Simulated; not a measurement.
# Which axis? Three views of CaMg₂

CaMg₂ (space group P6₃/mmc, No. 194); a = 6.209 Å and c = 9.922 Å. Cell and atoms were relaxed with PBEsol.

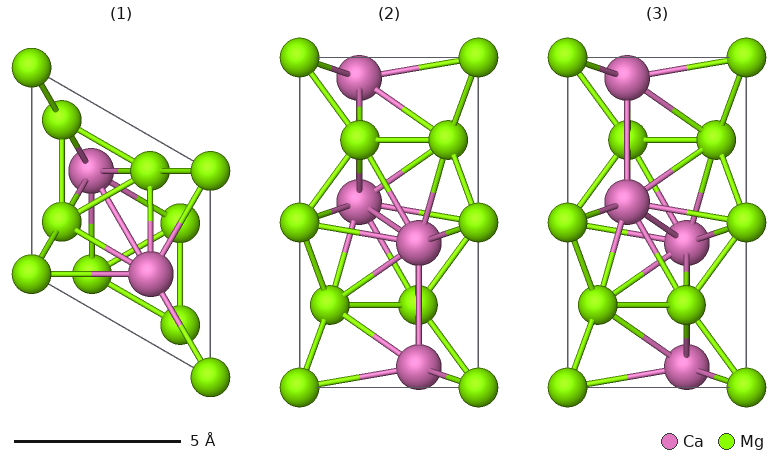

**Which panel looks down c?** Panel (1). Down c the outline of a hexagonal cell is a rhombus with angles of 60° and 120°, 6.21 Å on a side. The other two show rectangles of 5.38 by 9.92 Å, since a and b make an angle of 120° and so one of them is seen foreshortened.

Atoms that lie behind one another merge in such a view: the 22 balls drawn show at 14 places down a, 14 places down b and 12 places down c.

The relaxed cell's volume is 3.9 % smaller than the measured one.

The run (cell relaxation, PBEsol, CaMg2, 12 atoms, k-mesh 6×6×4, cutoff 420 eV) took 33 s on 4 threads of Arm Neoverse V1, shared host.
